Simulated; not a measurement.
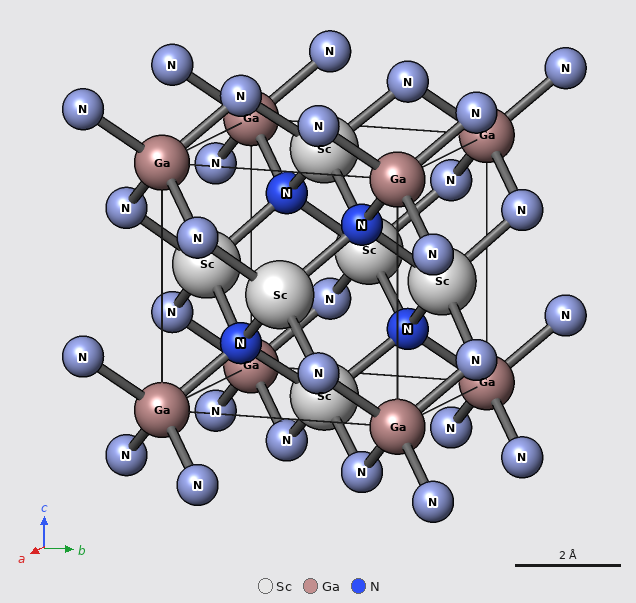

The image is a ball-and-stick drawing of a crystal, viewed slightly off an axis. The lines enclose the conventional unit cell; boundary atoms appear with their images. Atoms of adjacent cells appear where they bond to atoms in the box, in fainter colours. Cell: a = 4.81 Å, b = 4.81 Å, c = 4.81 Å, α = 90.00°, β = 90.00°, γ = 90.00°.

The cell started as a structure type filled with these elements by a generator (whether the compound takes this form wasn't checked). Earlier steps of the study may have refined or changed the cell and positions. It was run through an electronic-structure code as a DFT input.

In words:

The structure is one of Sc3GaN4. It is primitive cubic, space group P-43m (No. 215). The cell comprises 1 formula unit: 3 Sc, 1 Ga, 4 N. Sc is coordinated by four N in a tetrahedral arrangement at about 2.1 Å. The Ga atoms are each bonded to four N in a tetrahedral arrangement at about 2.0 Å. The N atoms are each bonded to three Sc and one Ga in a tetrahedral arrangement (about 2.1 Å to Sc, 2.0 Å to Ga). The bonds build a three-dimensional framework.

Results below were computed with DFT PBE, scalar-relativistic, plane waves, PAW; the settings were a cutoff energy of 420 eV, k-point mesh 6×6×6, Gaussian smearing of 0.02 eV, no spin polarisation.

Classify it as metallic or gapped, with the value.

A semiconductor at this level, with a gap of 1.94 eV, direct.

How charged are the atoms, by the Bader scheme?

Sc +1.80 e; Ga +1.45 e; N -1.71 e.

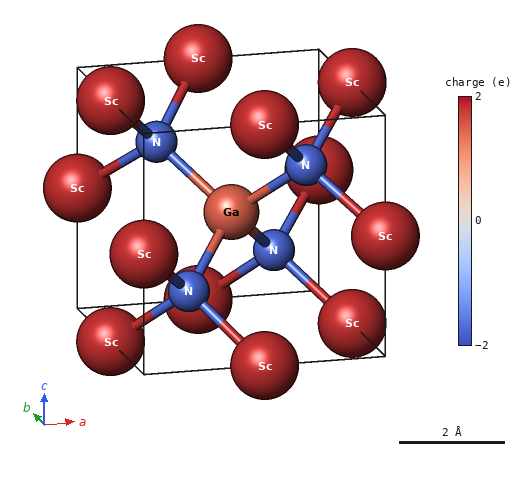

The atoms coloured by those charges. The run's cell of 8 atoms is drawn, so axes and origin can differ from the first picture.

Is this an equilibrium geometry for the method given?

Yes. All forces vanish to within 0.01 eV/Å. The pressure is 0.0 GPa, close to zero.

Run time: the PBE single point behind this (8 atoms in its input) needed 84 s on one thread of Intel Xeon 6975P-C (Granite Rapids), with a peak memory of 0.57 GiB. The command was `dft run input.yaml --threads 1 --pin off --max-ram 2560MiB --backend cpu --events-out ev --progress --plain --runs-dir out`. The host was shared, and the program was a development build.
